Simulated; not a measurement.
## Single-point calculation, with input and output: InCl

- system: InCl (Cmcm, 4 atoms in the cell)
- method: DFT, PBE, plane waves, PAW, no spin polarisation

The structure derives from a Materials Project entry. The geometry comes from this level: r2scan-rvv10. It belongs to a series of runs on one base structure; here: low cutoff and coarse mesh. Figures and captions count atoms from 1; the log counts them from 0 in places.

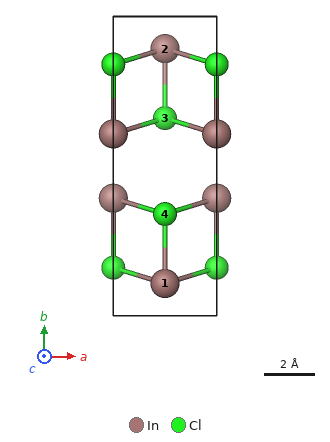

Fig. 1: The structure as given in the input (ball-and-stick view of the cell 2 times as large as that of the calculation, set on its symmetry axes, along the c axis; atoms are numbered from 1 in the order of the input). Near neighbours in the crystal (not all of them lie inside the picture): In has 5 Cl at 2.81 to 3.12 Å; Cl has 5 In at 2.81 to 3.12 Å.

### Input
```yaml
crystal:
  lattice:
    - [2.0948042838, -6.0585960638, 0.0]
    - [2.0948042838, 6.0585960638, 0.0]
    - [0.0, 0.0, 4.4321112727]
  atoms:
    - { symbol: In, position: [0.3925670617, 0.6074329383, 0.75] }
    - { symbol: In, position: [0.6074329383, 0.3925670617, 0.25] }
    - { symbol: Cl, position: [0.8396088759, 0.1603911241, 0.25] }
    - { symbol: Cl, position: [0.1603911241, 0.8396088759, 0.75] }
kpoints:
  mp_grid: { grid: [2, 2, 2] }
  band_path:
    path:
      - [0.0, 0.0, 0.0]
      - [-0.5, 0.5, 0.0]
      - [-0.279887041, 0.720112959, 0.0]
      - [0.279887041, 0.279887041, 0.0]
      - [0.0, 0.0, 0.5]
      - [0.279887041, 0.279887041, 0.5]
      - [-0.279887041, 0.720112959, 0.5]
      - [-0.5, 0.5, 0.5]
      - [0.0, 0.5, 0.0]
      - [0.260417, 0.260417, 0.0]
      - [0.5, 0.5, 0.333333]
      - [0.2239096328, 0.2239096328, 0.0]
    npoints: 1
hamiltonian:
  xc: pbe
scf:
  occupations: { method: fermi_dirac, width: 0.02 }
  n_extra_bands: 5
output:
  forces: true
  stress: true
  eigenvalues: true
basis:
  ecutwfc: 260
```

Machine: 2 threads of Arm Neoverse V1, 24 GiB of memory available, shared host.

Run as:
```bash
dft run input.yaml --threads 2 --pin off --max-ram 2764MiB --backend cpu --events-out ev --progress --plain --runs-dir out
```

### Output
```
Warning: basis.ecutwfc = 260 eV is below the records' recommended 420 eV, and the density's cutoff is lower with it unless basis.ecutrho_ratio is high enough to keep the records' density cutoff: compare with a run at a higher cutoff
scf.n_extra_bands = 5 over 20 filled bands (N_el = 40.0): the run solves 25 bands
Engine: dft, aarch64-unknown-linux-gnu
Pseudopotentials: kind: paw
Pseudopotential: In, paw, valence charge 13, recommended cutoff 420 eV (normal), In.paw
Pseudopotential: Cl, paw, valence charge 7, recommended cutoff 420 eV (normal), Cl.paw
Functional definition: PBE
  parameter kappa = 0.804
  parameter beta = 0.06672455060314922
  exchange = pbe_x(kappa = kappa, mu = beta*pi^2/3)
  correlation = pbe_c(beta = beta)
Crystal: 4 atoms, lattice volume = 112.501 Å³
Basis set: ecut = 260 eV, 1077 PW (Γ), exchange–correlation on 72×72×48 points (8 copies of the dense FFT grid, shifted against one another)
Bands: 25, of which v1, the nominal top of the filled ones, is band 20 counted from 1 (19 counted from 0)
Symmetry: 8 space group operations
Space group: Cmcm (ITA 63), of the structure as read, at distance tolerance 4.8e-5 Å
k-points: 6 of 8
Non-local potential: In, projectors of the file, l = 0: 2, l = 1: 2, l = 2: 2, l = 3: 2
Non-local potential: Cl, projectors of the file, l = 0: 2, l = 1: 2, l = 2: 2
PAW form: soft (Blöchl's): semilocal exchange-correlation on the pseudo side does not see the compensation charge
PAW one-centre angular grid: In, 590 points (default); XC on 64 Gauss nodes
PAW one-centre angular grid: Cl, 110 points (default); XC on 64 Gauss nodes
Initial density: superposition of atomic densities (neutral atoms: chi_scale 0, normalization atom), corrected by the library's trained network
Initial wavefunctions: pseudopotential atomic-orbital guess
Functional: x = pbe(κ = 0.804, μ = 0.2195149727645171), c = pbe(β = 0.06672455060314922)
SCF iter   1: F=—  HF=-13356.696947 eV  |F-HF|=—  |Δ(HF+E_count)|=         —  Δρ=1.04e-2  dr2=4.51e-2  ethr=1.77e-3  ⟨swp⟩=7.0  Hψ=729  notcnv=0
preconditioner: auto → Resta (q_TF=auto, 2.296 Å⁻¹)  ε∞=3.7  [insulator: Δε(μ)=1.463 eV  Ē_g=13.538 eV  σ=0.020 eV  W_gap=1.00  n_scr=26 (ndim 8)  ℏωp=22.1 eV  f_vac=0.011  D(μ)=0.00/eV (n_scr^D=0)  ε∞_Penn≈3.7]
SCF iter   2: F=—  HF=-13356.675046 eV  |F-HF|=—  |Δ(HF+E_count)|=   2.19e-2  Δρ=3.89e-3  dr2=4.54e-3  ethr=1.13e-4  ⟨swp⟩=2.0  Hψ=330  notcnv=0  defer=6
SCF iter   3: F=—  HF=-13356.675277 eV  |F-HF|=—  |Δ(HF+E_count)|=   2.31e-4  Δρ=1.00e-3  dr2=5.01e-4  ethr=1.13e-5  ⟨swp⟩=2.0  Hψ=276  notcnv=0  defer=6
SCF iter   4: F=—  HF=-13356.675481 eV  |F-HF|=—  |Δ(HF+E_count)|=   2.04e-4  Δρ=8.38e-5  dr2=9.18e-6  ethr=1.25e-6  ⟨swp⟩=2.0  Hψ=192  notcnv=0  defer=6
SCF iter   5: F=—  HF=-13356.675478 eV  |F-HF|=—  |Δ(HF+E_count)|=   3.02e-6  Δρ=2.84e-5  dr2=1.35e-6  ethr=2.29e-8  ⟨swp⟩=2.0  Hψ=192  notcnv=0  defer=6
SCF iter   6: F=—  HF=-13356.675479 eV  |F-HF|=—  |Δ(HF+E_count)|=   1.43e-6  Δρ=8.21e-6  dr2=1.58e-7  ethr=3.37e-9  ⟨swp⟩=2.0  Hψ=192  notcnv=0  defer=6
SCF iter   7: F=-13356.675479 eV  HF=-13356.675479 eV  |F-HF|=1.91e-9  |Δ(HF+E_count)|=   1.30e-7  Δρ=2.32e-6  dr2=9.17e-9  ethr=2.50e-10  ⟨swp⟩=7.3  Hψ=582  notcnv=0
SCF 1 converged in 7 iterations: F = -13356.675479 eV  dr2 = 9.17e-9
  greatest PAW one-centre occupation: 1.000 electrons in one spin orbital (limit 2), on the In atom at site 1 (counted from 0), in its partial waves of l = 2
NSCF: frozen V_eff on 12 k-points
SCF converged after 7 iterations
Free energy (F): -13356.675479 eV
Harris-Foulkes:  -13356.675479 eV  (|F-HF|=1.91e-9)
Internal energy: -13356.675479 eV  (E = F + TS)
E sigma→0 (E₀):  -13356.675479 eV
Fermi energy:    6.575626 eV
--- Per-component energies (eV) ---
  E_band       = -165.364556
  E_kinetic    = 812.415708
  E_local      = -2977.782236  (includes V_loc(G=0)·N_el)
  E_nonlocal   = 777.451206
  E_hartree    = 1124.503014
  E_xc         = -649.378651
  E_vxc        = -446.868939  (∫ρ·V_xc dr)
  E_paw        = -9613.568287  (= ΣΔE_a)
  E_vpaw       = -579.586752  (= ΣTr[D̂ρ^β])
  E_aug_tail   = 0.001284  (compensation charges beyond the density's cutoff)
  E_ewald      = -2830.317516
  E_smearing   = -0.000000  (= −TS)
  E_closure    = 0.000000  (closes the sum)
  Σ components = -13356.675479   (vs F -13356.675479, Δ=0.00e0)
--- Forces (eV/Å), atoms counted from 1 ---
  atom   1  In     0.00000000    -0.17153398     0.00000000
  atom   2  In     0.00000000     0.17153398     0.00000000
  atom   3  Cl     0.00000000     0.05295611     0.00000000
  atom   4  Cl     0.00000000    -0.05295611     0.00000000
  max |Σ_I F_I| component: 2.78e-17 eV/Å
--- Stress (GPa, compression-positive) ---
        3.058929       0.000000       0.000000
        0.000000       1.967084       0.000000
        0.000000       0.000000       1.681617
  P = ⅓ Tr σ = 2.2359 GPa (22.359 kbar)
--- Band table (eV; the first three rows and the last of 6) ---
  k-point 0: bands = ["-9.6302", "-9.3757", "-8.3997", "-8.3948", "-8.3563", "-8.3320", "-8.3252", "-8.2933", "-8.2716", "-8.2692", "-8.2083", "-8.0475", "0.9042", "1.3888", "1.6757", "1.8310", "2.2875", "2.7889", "2.8464", "4.8032", "9.3668", "9.9923", "10.2130", "10.7504", "12.0401"]
  k-point 1: bands = ["-9.4036", "-9.4036", "-8.3935", "-8.3935", "-8.3553", "-8.3553", "-8.3072", "-8.3072", "-8.2925", "-8.2925", "-8.1783", "-8.1783", "0.1985", "0.1985", "2.0606", "2.0606", "2.8175", "2.8175", "4.6521", "4.6521", "8.2201", "8.2201", "9.8477", "9.8477", "10.8292"]
  k-point 2: bands = ["-9.3734", "-9.3561", "-8.3995", "-8.3560", "-8.3442", "-8.3411", "-8.3397", "-8.3159", "-8.2903", "-8.2113", "-8.1928", "-8.1920", "-0.2788", "0.4727", "2.4332", "2.5630", "2.6115", "2.6766", "4.1045", "5.8421", "7.3091", "8.1495", "8.6356", "9.4711", "10.4055"]
  k-point 5: bands = ["-9.3793", "-9.3793", "-8.3653", "-8.3653", "-8.3414", "-8.3414", "-8.2770", "-8.2770", "-8.2752", "-8.2752", "-8.2492", "-8.2492", "-0.1799", "-0.1799", "2.7912", "2.7912", "2.8224", "2.8224", "4.7001", "4.7001", "7.7437", "7.7437", "10.1936", "10.1936", "10.6818"]
```

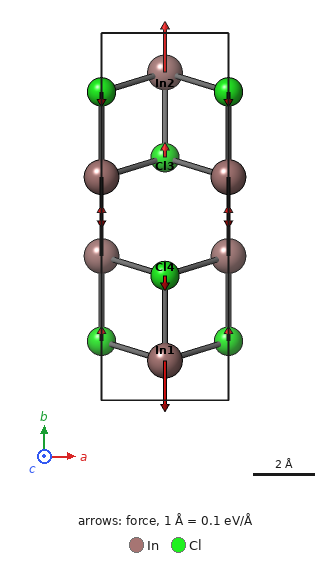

Fig. 2: Forces on the atoms as red arrows (ball-and-stick view of the cell 2 times as large as that of the calculation, set on its symmetry axes, along the c axis; atoms are numbered from 1 in the order of the input). The largest act on In1, In2 (0.17 eV/Å); Cl3, Cl4 (0.05 eV/Å). 

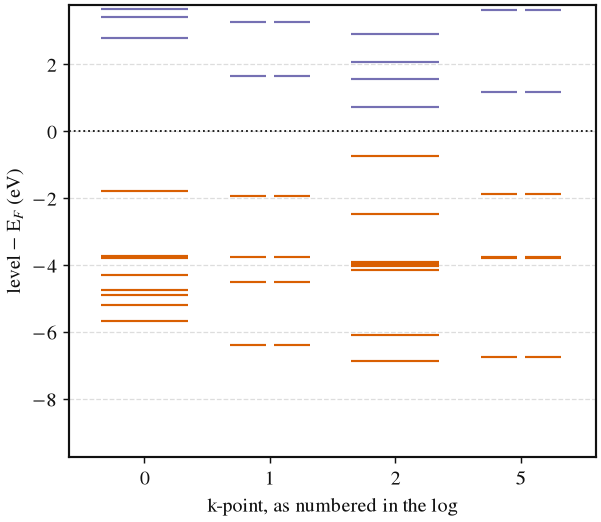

Fig. 3: Kohn–Sham levels near the Fermi level (dotted) at the few k-points that the log prints; levels within 0.02 eV of each other stand side by side. Among these points the highest filled and lowest empty levels are 1.47 eV apart, which is the gap on the mesh.

### Results in brief

| quantity | value |
| --- | --- |
| outcome | converged |
| space group (tolerance 0.01 Å) | Cmcm (63) |
| electrons treated | 40 |
| free energy | −13356.6755 eV |
| Fermi energy | 6.576 eV |
| gap on the k-point mesh | 1.47 eV |
| pressure | 2.24 GPa |
| largest force (length of the vector) | 0.172 eV/Å |
| wall time | 0.78 s (CPU time 1.4 s) |
| peak memory | 0.28 GiB |

The program warns: the cutoff is below the recommended one. The k-point mesh is coarse for a cell of this size, so the results may not be converged.
